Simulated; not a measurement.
# NHCl (quartet): B2PLYP, RPA-PBE over a scan of the distance Cl1–H2 along a hydrogen transfer, 6-31G

Aim: run NHCl (quartet) with these functionals over a scan of the distance Cl1–H2 along a hydrogen transfer, and hold them against the top wave-function level at the same points.

Computed with an electronic-structure code, Gaussian basis. Level: 6-31G, all electrons in the functionals, frozen cores in the correlation of double hybrids and RPA.

Plan: B2PLYP, RPA-PBE, at 1.189 Å; 1.279 Å; 1.324 Å; 1.369 Å; 1.414 Å; 1.459 Å; 1.504 Å; 1.549 Å; 1.594 Å.

## Step 1: The system

The geometry derives from fragments relaxed apart (PBE0/def2-TZVP) and kept rigid, so it is no stationary point. A hydrogen atom is moved between rigid fragments.

3 atoms, charge 0, spin multiplicity 4.

Atoms are counted from 1 here; the program's logs count them from 0.

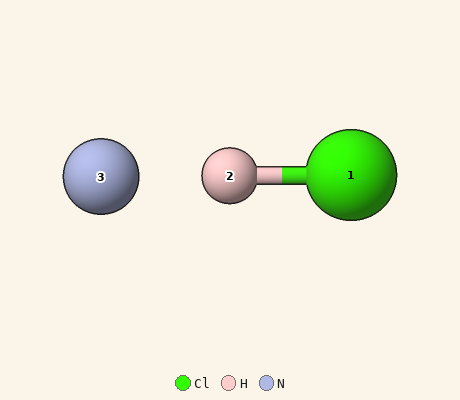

The structure; chlorine green, hydrogen pink, nitrogen light blue; atoms are numbered from 1 in the order of the file.

As a file:

```
Cl    0.00000    0.00000   -1.30427
H     0.00000    0.00000   -0.02547
N     0.00000    0.00000    1.32973
```

No dispersion term is added.

The geometry shown and the zero of energy belong to the point 1.279 Å. The yardstick, UCCSDT(Q), and other wave-function levels (R restricted, U unrestricted, valence and pair active spaces) come from earlier runs.

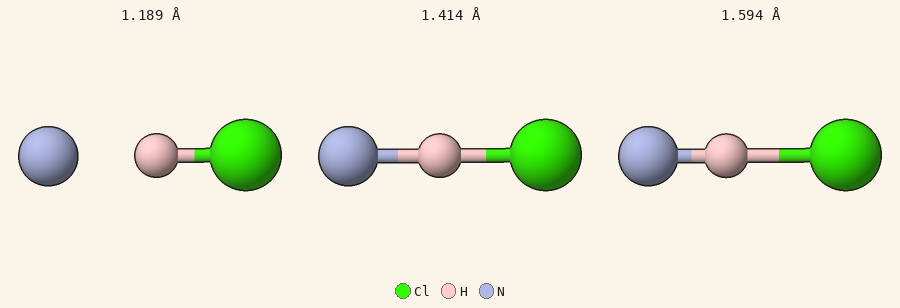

Three points of the scan; sticks are drawn by distance.

## Step 2: B2PLYP, 1.189 Å

Contents of in.yaml:

```yaml
crystal:
  periodic: [false, false, false]
  atoms:
    - {symbol: Cl, position_ang: [0.000000, 0.000000, -1.274333]}
    - {symbol: H, position_ang: [0.000000, 0.000000, -0.085333]}
    - {symbol: N, position_ang: [0.000000, 0.000000, 1.359667]}
basis:
  gaussian: {orbitals: 6-31G}
magnetization: {spin_polarized: true, initial_magnetization: 3}
hamiltonian: {xc: {name: B2PLYP}}
correlation: {electrons: outside_noble_gas}
```

Run with:

```bash
dft run in.yaml --threads 1 --pin off --events-out ev --progress --plain --max-ram 3968MiB --backend cpu
```

Log:

```text
Functional definition: B2PLYP
  name "B2PLYP"
  cite "Grimme, J. Chem. Phys. 124, 034108 (2006) doi:10.1063/1.2148954"
  cite "Becke, Phys. Rev. A 38, 3098 (1988) doi:10.1103/PhysRevA.38.3098"
  cite "Lee, Yang & Parr, Phys. Rev. B 37, 785 (1988) doi:10.1103/PhysRevB.37.785"
  parameter a = 0.53
  parameter c = 0.27
  exchange = (1 - a)*b88_x + a*exact_x
  correlation = (1 - c)*lyp_c + c*(mp2_os + mp2_ss)
304 factors; integrals over basis functions are off by at most 2.3e-4 eV
mean field evaluation 1: about -14014.4578 eV, gradient 8.0e0 eV
mean field evaluation 2: about -14014.4763 eV, gradient 8.1e0 eV
mean field evaluation 4: about -14015.0942 eV, gradient 1.3e0 eV
mean field evaluation 8: about -14015.1112 eV, gradient 1.4e-2 eV
mean field evaluation 16: about -14015.1112 eV, gradient 2.0e-6 eV
mean field -14015.11124512 eV, -515.0458384747 hartree, gradient 2.1e-6 eV, S^2 3.756298; 0 other end points of the search recorded, 0 dependent functions left out
6 core orbitals not correlated: weight in the atoms' cores, before any rotation towards them, 1.000 or more for the frozen orbitals, at most 0.000 for the correlated occupied ones
reference -14015.11134480 eV, -515.0458421377 hartree; 8, 5 occupied and 10, 13 virtual orbitals, 304 factors
second order -2.59256105 eV of doubles, -0.00000000 eV of singles
Total energy: -14015.81133628 eV, -515.0715663503 hartree
```

Wall time 0.51 s (1 thread of AMD EPYC 7R13, shared host).

From the report: ⟨S²⟩ of the determinant 3.756 (pure quartet: 3.75).

## Step 3: B2PLYP, 1.279 Å

Contents of in.yaml:

```yaml
crystal:
  periodic: [false, false, false]
  atoms:
    - {symbol: Cl, position_ang: [0.000000, 0.000000, -1.304267]}
    - {symbol: H, position_ang: [0.000000, 0.000000, -0.025467]}
    - {symbol: N, position_ang: [0.000000, 0.000000, 1.329733]}
basis:
  gaussian: {orbitals: 6-31G}
magnetization: {spin_polarized: true, initial_magnetization: 3}
hamiltonian: {xc: {name: B2PLYP}}
correlation: {electrons: outside_noble_gas}
```

Launched as before.

Log:

```text
Functional definition: B2PLYP
  name "B2PLYP"
  cite "Grimme, J. Chem. Phys. 124, 034108 (2006) doi:10.1063/1.2148954"
  cite "Becke, Phys. Rev. A 38, 3098 (1988) doi:10.1103/PhysRevA.38.3098"
  cite "Lee, Yang & Parr, Phys. Rev. B 37, 785 (1988) doi:10.1103/PhysRevB.37.785"
  parameter a = 0.53
  parameter c = 0.27
  exchange = (1 - a)*b88_x + a*exact_x
  correlation = (1 - c)*lyp_c + c*(mp2_os + mp2_ss)
304 factors; integrals over basis functions are off by at most 2.6e-4 eV
mean field evaluation 1: about -14014.6782 eV, gradient 7.9e0 eV
mean field evaluation 2: about -14014.6958 eV, gradient 7.9e0 eV
mean field evaluation 4: about -14015.3015 eV, gradient 1.5e0 eV
mean field evaluation 8: about -14015.3230 eV, gradient 2.3e-2 eV
mean field evaluation 16: about -14015.3230 eV, gradient 4.3e-6 eV
mean field -14015.32298198 eV, -515.0536196607 hartree, gradient 4.4e-6 eV, S^2 3.759349; 0 other end points of the search recorded, 0 dependent functions left out
6 core orbitals not correlated: weight in the atoms' cores, before any rotation towards them, 1.000 or more for the frozen orbitals, at most 0.000 for the correlated occupied ones
reference -14015.32308199 eV, -515.0536233358 hartree; 8, 5 occupied and 10, 13 virtual orbitals, 304 factors
second order -2.74633602 eV of doubles, -0.00000000 eV of singles
Total energy: -14016.06459271 eV, -515.0808733524 hartree
```

It took 0.51 s on 1 thread of AMD EPYC 7R13, shared host.

From the report: ⟨S²⟩ of the determinant 3.759 (pure quartet: 3.75).

## Step 4: B2PLYP, 1.324 Å

Contents of in.yaml:

```yaml
crystal:
  periodic: [false, false, false]
  atoms:
    - {symbol: Cl, position_ang: [0.000000, 0.000000, -1.319333]}
    - {symbol: H, position_ang: [0.000000, 0.000000, 0.004667]}
    - {symbol: N, position_ang: [0.000000, 0.000000, 1.314667]}
basis:
  gaussian: {orbitals: 6-31G}
magnetization: {spin_polarized: true, initial_magnetization: 3}
hamiltonian: {xc: {name: B2PLYP}}
correlation: {electrons: outside_noble_gas}
```

The command is unchanged.

Log:

```text
Functional definition: B2PLYP
  name "B2PLYP"
  cite "Grimme, J. Chem. Phys. 124, 034108 (2006) doi:10.1063/1.2148954"
  cite "Becke, Phys. Rev. A 38, 3098 (1988) doi:10.1103/PhysRevA.38.3098"
  cite "Lee, Yang & Parr, Phys. Rev. B 37, 785 (1988) doi:10.1103/PhysRevB.37.785"
  parameter a = 0.53
  parameter c = 0.27
  exchange = (1 - a)*b88_x + a*exact_x
  correlation = (1 - c)*lyp_c + c*(mp2_os + mp2_ss)
304 factors; integrals over basis functions are off by at most 2.6e-4 eV
mean field evaluation 1: about -14014.7122 eV, gradient 7.7e0 eV
mean field evaluation 2: about -14014.7297 eV, gradient 7.8e0 eV
mean field evaluation 4: about -14015.3177 eV, gradient 1.6e0 eV
mean field evaluation 8: about -14015.3409 eV, gradient 6.1e-2 eV
mean field evaluation 16: about -14015.3409 eV, gradient 6.8e-6 eV
mean field -14015.34092927 eV, -515.0542792116 hartree, gradient 6.6e-6 eV, S^2 3.761569; 0 other end points of the search recorded, 0 dependent functions left out
6 core orbitals not correlated: weight in the atoms' cores, before any rotation towards them, 1.000 or more for the frozen orbitals, at most 0.000 for the correlated occupied ones
reference -14015.34102931 eV, -515.0542828876 hartree; 8, 5 occupied and 10, 13 virtual orbitals, 304 factors
second order -2.82958583 eV of doubles, -0.00000000 eV of singles
Total energy: -14016.10501748 eV, -515.0823589352 hartree
```

Wall time 0.51 s (1 thread of AMD EPYC 7R13, shared host).

From the report: ⟨S²⟩ of the determinant 3.762 (pure quartet: 3.75).

From 1.279 Å: -0.9 kcal/mol.

## Step 5: B2PLYP, 1.369 Å

Contents of in.yaml:

```yaml
crystal:
  periodic: [false, false, false]
  atoms:
    - {symbol: Cl, position_ang: [0.000000, 0.000000, -1.334333]}
    - {symbol: H, position_ang: [0.000000, 0.000000, 0.034667]}
    - {symbol: N, position_ang: [0.000000, 0.000000, 1.299667]}
basis:
  gaussian: {orbitals: 6-31G}
magnetization: {spin_polarized: true, initial_magnetization: 3}
hamiltonian: {xc: {name: B2PLYP}}
correlation: {electrons: outside_noble_gas}
```

The command is unchanged.

Log:

```text
Functional definition: B2PLYP
  name "B2PLYP"
  cite "Grimme, J. Chem. Phys. 124, 034108 (2006) doi:10.1063/1.2148954"
  cite "Becke, Phys. Rev. A 38, 3098 (1988) doi:10.1103/PhysRevA.38.3098"
  cite "Lee, Yang & Parr, Phys. Rev. B 37, 785 (1988) doi:10.1103/PhysRevB.37.785"
  parameter a = 0.53
  parameter c = 0.27
  exchange = (1 - a)*b88_x + a*exact_x
  correlation = (1 - c)*lyp_c + c*(mp2_os + mp2_ss)
304 factors; integrals over basis functions are off by at most 2.7e-4 eV
mean field evaluation 1: about -14014.7193 eV, gradient 7.5e0 eV
mean field evaluation 2: about -14014.7370 eV, gradient 7.6e0 eV
mean field evaluation 4: about -14015.3024 eV, gradient 1.6e0 eV
mean field evaluation 8: about -14015.3265 eV, gradient 6.5e-2 eV
mean field evaluation 16: about -14015.3265 eV, gradient 2.4e-5 eV
mean field -14015.32653112 eV, -515.0537500893 hartree, gradient 3.8e-6 eV, S^2 3.764076; 0 other end points of the search recorded, 0 dependent functions left out
6 core orbitals not correlated: weight in the atoms' cores, before any rotation towards them, 1.000 or more for the frozen orbitals, at most 0.000 for the correlated occupied ones
reference -14015.32663108 eV, -515.0537537627 hartree; 8, 5 occupied and 10, 13 virtual orbitals, 304 factors
second order -2.91274527 eV of doubles, -0.00000000 eV of singles
Total energy: -14016.11307230 eV, -515.0826549445 hartree
```

It took 0.48 s on 1 thread of AMD EPYC 7R13, shared host.

From the report: ⟨S²⟩ of the determinant 3.764 (pure quartet: 3.75).

From 1.279 Å: -1.1 kcal/mol.

## Step 6: B2PLYP, 1.414 Å

Contents of in.yaml:

```yaml
crystal:
  periodic: [false, false, false]
  atoms:
    - {symbol: Cl, position_ang: [0.000000, 0.000000, -1.349333]}
    - {symbol: H, position_ang: [0.000000, 0.000000, 0.064667]}
    - {symbol: N, position_ang: [0.000000, 0.000000, 1.284667]}
basis:
  gaussian: {orbitals: 6-31G}
magnetization: {spin_polarized: true, initial_magnetization: 3}
hamiltonian: {xc: {name: B2PLYP}}
correlation: {electrons: outside_noble_gas}
```

The command is unchanged.

Log:

```text
Functional definition: B2PLYP
  name "B2PLYP"
  cite "Grimme, J. Chem. Phys. 124, 034108 (2006) doi:10.1063/1.2148954"
  cite "Becke, Phys. Rev. A 38, 3098 (1988) doi:10.1103/PhysRevA.38.3098"
  cite "Lee, Yang & Parr, Phys. Rev. B 37, 785 (1988) doi:10.1103/PhysRevB.37.785"
  parameter a = 0.53
  parameter c = 0.27
  exchange = (1 - a)*b88_x + a*exact_x
  correlation = (1 - c)*lyp_c + c*(mp2_os + mp2_ss)
304 factors; integrals over basis functions are off by at most 2.7e-4 eV
mean field evaluation 1: about -14014.7109 eV, gradient 7.4e0 eV
mean field evaluation 2: about -14014.7287 eV, gradient 7.4e0 eV
mean field evaluation 4: about -14015.2705 eV, gradient 1.6e0 eV
mean field evaluation 8: about -14015.2943 eV, gradient 7.1e-2 eV
mean field evaluation 16: about -14015.2944 eV, gradient 3.3e-5 eV
mean field -14015.29439345 eV, -515.0525690515 hartree, gradient 6.4e-7 eV, S^2 3.766505; 0 other end points of the search recorded, 0 dependent functions left out
6 core orbitals not correlated: weight in the atoms' cores, before any rotation towards them, 1.000 or more for the frozen orbitals, at most 0.000 for the correlated occupied ones
reference -14015.29449325 eV, -515.0525727191 hartree; 8, 5 occupied and 10, 13 virtual orbitals, 304 factors
second order -2.99111913 eV of doubles, -0.00000000 eV of singles
Total energy: -14016.10209541 eV, -515.0822515513 hartree
```

Wall time 0.51 s (1 thread of AMD EPYC 7R13, shared host).

From the report: ⟨S²⟩ of the determinant 3.767 (pure quartet: 3.75).

From 1.279 Å: -0.9 kcal/mol.

## Step 7: B2PLYP, 1.459 Å

Contents of in.yaml:

```yaml
crystal:
  periodic: [false, false, false]
  atoms:
    - {symbol: Cl, position_ang: [0.000000, 0.000000, -1.364333]}
    - {symbol: H, position_ang: [0.000000, 0.000000, 0.094667]}
    - {symbol: N, position_ang: [0.000000, 0.000000, 1.269667]}
basis:
  gaussian: {orbitals: 6-31G}
magnetization: {spin_polarized: true, initial_magnetization: 3}
hamiltonian: {xc: {name: B2PLYP}}
correlation: {electrons: outside_noble_gas}
```

Launched as before.

Log:

```text
Functional definition: B2PLYP
  name "B2PLYP"
  cite "Grimme, J. Chem. Phys. 124, 034108 (2006) doi:10.1063/1.2148954"
  cite "Becke, Phys. Rev. A 38, 3098 (1988) doi:10.1103/PhysRevA.38.3098"
  cite "Lee, Yang & Parr, Phys. Rev. B 37, 785 (1988) doi:10.1103/PhysRevB.37.785"
  parameter a = 0.53
  parameter c = 0.27
  exchange = (1 - a)*b88_x + a*exact_x
  correlation = (1 - c)*lyp_c + c*(mp2_os + mp2_ss)
304 factors; integrals over basis functions are off by at most 2.7e-4 eV
mean field evaluation 1: about -14014.6914 eV, gradient 7.1e0 eV
mean field evaluation 2: about -14014.7093 eV, gradient 7.2e0 eV
mean field evaluation 4: about -14015.2320 eV, gradient 1.6e0 eV
mean field evaluation 8: about -14015.2537 eV, gradient 2.0e-2 eV
mean field evaluation 16: about -14015.2537 eV, gradient 1.5e-6 eV
mean field -14015.25367712 eV, -515.0510727542 hartree, gradient 1.7e-6 eV, S^2 3.768316; 0 other end points of the search recorded, 0 dependent functions left out
6 core orbitals not correlated: weight in the atoms' cores, before any rotation towards them, 1.000 or more for the frozen orbitals, at most 0.000 for the correlated occupied ones
reference -14015.25377670 eV, -515.0510764136 hartree; 8, 5 occupied and 10, 13 virtual orbitals, 304 factors
second order -3.05768480 eV of doubles, -0.00000000 eV of singles
Total energy: -14016.07935160 eV, -515.0814157315 hartree
```

Wall time 0.48 s (1 thread of AMD EPYC 7R13, shared host).

From the report: ⟨S²⟩ of the determinant 3.768 (pure quartet: 3.75).

From 1.279 Å: -0.3 kcal/mol.

## Step 8: B2PLYP, 1.504 Å

Contents of in.yaml:

```yaml
crystal:
  periodic: [false, false, false]
  atoms:
    - {symbol: Cl, position_ang: [0.000000, 0.000000, -1.379333]}
    - {symbol: H, position_ang: [0.000000, 0.000000, 0.124667]}
    - {symbol: N, position_ang: [0.000000, 0.000000, 1.254667]}
basis:
  gaussian: {orbitals: 6-31G}
magnetization: {spin_polarized: true, initial_magnetization: 3}
hamiltonian: {xc: {name: B2PLYP}}
correlation: {electrons: outside_noble_gas}
```

The command is unchanged.

Log:

```text
Functional definition: B2PLYP
  name "B2PLYP"
  cite "Grimme, J. Chem. Phys. 124, 034108 (2006) doi:10.1063/1.2148954"
  cite "Becke, Phys. Rev. A 38, 3098 (1988) doi:10.1103/PhysRevA.38.3098"
  cite "Lee, Yang & Parr, Phys. Rev. B 37, 785 (1988) doi:10.1103/PhysRevB.37.785"
  parameter a = 0.53
  parameter c = 0.27
  exchange = (1 - a)*b88_x + a*exact_x
  correlation = (1 - c)*lyp_c + c*(mp2_os + mp2_ss)
304 factors; integrals over basis functions are off by at most 2.6e-4 eV
mean field evaluation 1: about -14014.6579 eV, gradient 7.0e0 eV
mean field evaluation 2: about -14014.6758 eV, gradient 7.0e0 eV
mean field evaluation 4: about -14015.1897 eV, gradient 1.3e0 eV
mean field evaluation 8: about -14015.2071 eV, gradient 2.2e-2 eV
mean field evaluation 16: about -14015.2071 eV, gradient 2.0e-6 eV
mean field -14015.20707990 eV, -515.0493603377 hartree, gradient 1.8e-6 eV, S^2 3.769005; 0 other end points of the search recorded, 0 dependent functions left out
6 core orbitals not correlated: weight in the atoms' cores, before any rotation towards them, 1.000 or more for the frozen orbitals, at most 0.000 for the correlated occupied ones
reference -14015.20717921 eV, -515.0493639873 hartree; 8, 5 occupied and 10, 13 virtual orbitals, 304 factors
second order -3.10444997 eV of doubles, -0.00000000 eV of singles
Total energy: -14016.04538070 eV, -515.0801673240 hartree
```

Run time: 0.48 s. Hardware: 1 thread of AMD EPYC 7R13, shared host.

From the report: ⟨S²⟩ of the determinant 3.769 (pure quartet: 3.75).

From 1.279 Å: +0.4 kcal/mol.

## Step 9: B2PLYP, 1.549 Å

Contents of in.yaml:

```yaml
crystal:
  periodic: [false, false, false]
  atoms:
    - {symbol: Cl, position_ang: [0.000000, 0.000000, -1.394333]}
    - {symbol: H, position_ang: [0.000000, 0.000000, 0.154667]}
    - {symbol: N, position_ang: [0.000000, 0.000000, 1.239667]}
basis:
  gaussian: {orbitals: 6-31G}
magnetization: {spin_polarized: true, initial_magnetization: 3}
hamiltonian: {xc: {name: B2PLYP}}
correlation: {electrons: outside_noble_gas}
```

Launched as before.

Log:

```text
Functional definition: B2PLYP
  name "B2PLYP"
  cite "Grimme, J. Chem. Phys. 124, 034108 (2006) doi:10.1063/1.2148954"
  cite "Becke, Phys. Rev. A 38, 3098 (1988) doi:10.1103/PhysRevA.38.3098"
  cite "Lee, Yang & Parr, Phys. Rev. B 37, 785 (1988) doi:10.1103/PhysRevB.37.785"
  parameter a = 0.53
  parameter c = 0.27
  exchange = (1 - a)*b88_x + a*exact_x
  correlation = (1 - c)*lyp_c + c*(mp2_os + mp2_ss)
304 factors; integrals over basis functions are off by at most 2.6e-4 eV
mean field evaluation 1: about -14014.5991 eV, gradient 6.9e0 eV
mean field evaluation 2: about -14014.6174 eV, gradient 6.9e0 eV
mean field evaluation 4: about -14015.1378 eV, gradient 9.0e-1 eV
mean field evaluation 8: about -14015.1496 eV, gradient 3.8e-2 eV
mean field evaluation 16: about -14015.1496 eV, gradient 1.4e-6 eV
mean field -14015.14961553 eV, -515.0472485610 hartree, gradient 1.6e-6 eV, S^2 3.768380; 2 other end points of the search recorded, 0 dependent functions left out
6 core orbitals not correlated: weight in the atoms' cores, before any rotation towards them, 1.000 or more for the frozen orbitals, at most 0.000 for the correlated occupied ones
reference -14015.14971455 eV, -515.0472521999 hartree; 8, 5 occupied and 10, 13 virtual orbitals, 304 factors
second order -3.12454352 eV of doubles, -0.00000000 eV of singles
Total energy: -14015.99334130 eV, -515.0782549111 hartree
```

Wall time 0.57 s (1 thread of AMD EPYC 7R13, shared host).

From the report: ⟨S²⟩ of the determinant 3.768 (pure quartet: 3.75).

From 1.279 Å: +1.6 kcal/mol.

## Step 10: B2PLYP, 1.594 Å

Contents of in.yaml:

```yaml
crystal:
  periodic: [false, false, false]
  atoms:
    - {symbol: Cl, position_ang: [0.000000, 0.000000, -1.409333]}
    - {symbol: H, position_ang: [0.000000, 0.000000, 0.184667]}
    - {symbol: N, position_ang: [0.000000, 0.000000, 1.224667]}
basis:
  gaussian: {orbitals: 6-31G}
magnetization: {spin_polarized: true, initial_magnetization: 3}
hamiltonian: {xc: {name: B2PLYP}}
correlation: {electrons: outside_noble_gas}
```

The command is unchanged.

Log:

```text
Functional definition: B2PLYP
  name "B2PLYP"
  cite "Grimme, J. Chem. Phys. 124, 034108 (2006) doi:10.1063/1.2148954"
  cite "Becke, Phys. Rev. A 38, 3098 (1988) doi:10.1103/PhysRevA.38.3098"
  cite "Lee, Yang & Parr, Phys. Rev. B 37, 785 (1988) doi:10.1103/PhysRevB.37.785"
  parameter a = 0.53
  parameter c = 0.27
  exchange = (1 - a)*b88_x + a*exact_x
  correlation = (1 - c)*lyp_c + c*(mp2_os + mp2_ss)
304 factors; integrals over basis functions are off by at most 2.6e-4 eV
mean field evaluation 1: about -14014.4945 eV, gradient 6.9e0 eV
mean field evaluation 2: about -14014.5137 eV, gradient 6.9e0 eV
mean field evaluation 4: about -14015.0547 eV, gradient 1.0e0 eV
mean field evaluation 8: about -14015.0678 eV, gradient 4.4e-2 eV
mean field evaluation 16: about -14015.0678 eV, gradient 1.2e-5 eV
mean field -14015.06780760 eV, -515.0442421753 hartree, gradient 1.3e-6 eV, S^2 3.766685; 2 other end points of the search recorded, 0 dependent functions left out
6 core orbitals not correlated: weight in the atoms' cores, before any rotation towards them, 1.000 or more for the frozen orbitals, at most 0.000 for the correlated occupied ones
reference -14015.06790633 eV, -515.0442458034 hartree; 8, 5 occupied and 10, 13 virtual orbitals, 304 factors
second order -3.11457179 eV of doubles, -0.00000000 eV of singles
Total energy: -14015.90884071 eV, -515.0751495720 hartree
```

It took 0.57 s on 1 thread of AMD EPYC 7R13, shared host.

From the report: ⟨S²⟩ of the determinant 3.767 (pure quartet: 3.75).

From 1.279 Å: +3.6 kcal/mol.

## Step 11: RPA-PBE, 1.189 Å

Contents of in.yaml:

```yaml
crystal:
  periodic: [false, false, false]
  atoms:
    - {symbol: Cl, position_ang: [0.000000, 0.000000, -1.274333]}
    - {symbol: H, position_ang: [0.000000, 0.000000, -0.085333]}
    - {symbol: N, position_ang: [0.000000, 0.000000, 1.359667]}
basis:
  gaussian: {orbitals: 6-31G}
magnetization: {spin_polarized: true, initial_magnetization: 3}
hamiltonian: {xc: {name: PBE}}
correlation: {method: rpa, electrons: outside_noble_gas}
```

Same command.

Log:

```text
Functional definition: PBE
  name "PBE"
  cite "Perdew, Burke & Ernzerhof, Phys. Rev. Lett. 77, 3865 (1996) doi:10.1103/PhysRevLett.77.3865"
  parent pbe
  parameter kappa = 0.804
  parameter beta = 0.06672455060314922
  exchange = pbe_x(kappa = kappa, mu = beta*pi^2/3)
  correlation = pbe_c(beta = beta)
304 factors; integrals over basis functions are off by at most 2.3e-4 eV
mean field evaluation 1: about -14014.8906 eV, gradient 7.7e0 eV
mean field evaluation 2: about -14014.8867 eV, gradient 7.7e0 eV
mean field evaluation 4: about -14015.3021 eV, gradient 6.6e-1 eV
mean field evaluation 8: about -14015.3049 eV, gradient 5.7e-3 eV
mean field evaluation 16: about -14015.3049 eV, gradient 8.9e-7 eV
mean field -14015.30492577 eV, -515.0529561071 hartree, gradient 8.9e-7 eV, S^2 3.752808; 0 other end points of the search recorded, 0 dependent functions left out
6 core orbitals not correlated: weight in the atoms' cores, before any rotation towards them, 1.000 or more for the frozen orbitals, at most 0.000 for the correlated occupied ones
reference -13996.42490038 eV, -514.3591279713 hartree; 8, 5 occupied and 10, 13 virtual orbitals, 304 factors
Total energy: -14001.19569417 eV, -514.5344514094 hartree
```

It took 0.45 s on 1 thread of AMD EPYC 7R13, shared host.

From the report: ⟨S²⟩ of the determinant 3.753 (pure quartet: 3.75).

(Part 1 of 2 ends here.)
